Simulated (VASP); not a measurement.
# Electron bands of CuI, by element

Marshite (CuI) in the cubic space group F4̄3m; a = 6.063 Å. An LDA calculation with spin–orbit coupling by VASP (a plane-wave cutoff of 350 eV and 6 × 6 × 6 k-points). The size of the dots shows how much of each state lies on each element, as shares of the weight projected on atoms.

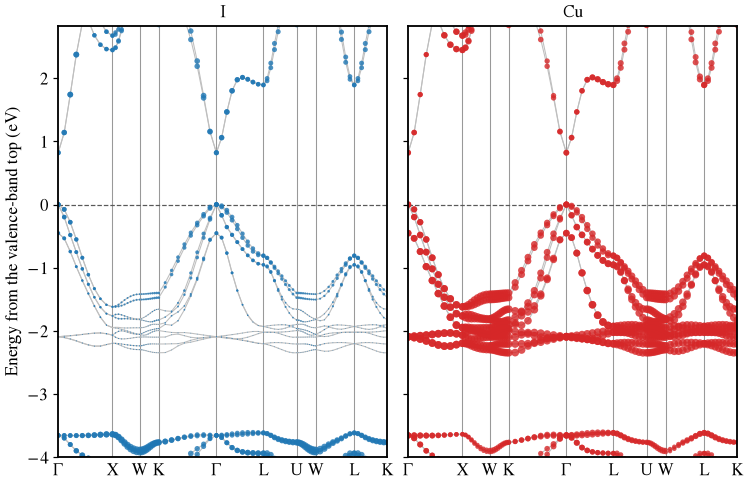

At the valence-band top, at Γ, 61 % of the weight lies on Cu and 39 % on I. At the conduction-band bottom, at Γ, 56 % of the weight lies on Cu and 44 % on I. Both band edges lie at Γ on this path. The smallest gap on the path, 0.82 eV, is a vertical one to within 0.01 eV. Gaps from LDA tend to fall short of measured ones, often by a third or more.

The run (VASP, SCF and bands, LDA, spin-orbit, CuI, 2 atoms, k-mesh 6×6×6, cutoff 350 eV) took 27 s on 4 MPI ranks of Intel Xeon 6975P-C (Granite Rapids), shared host.
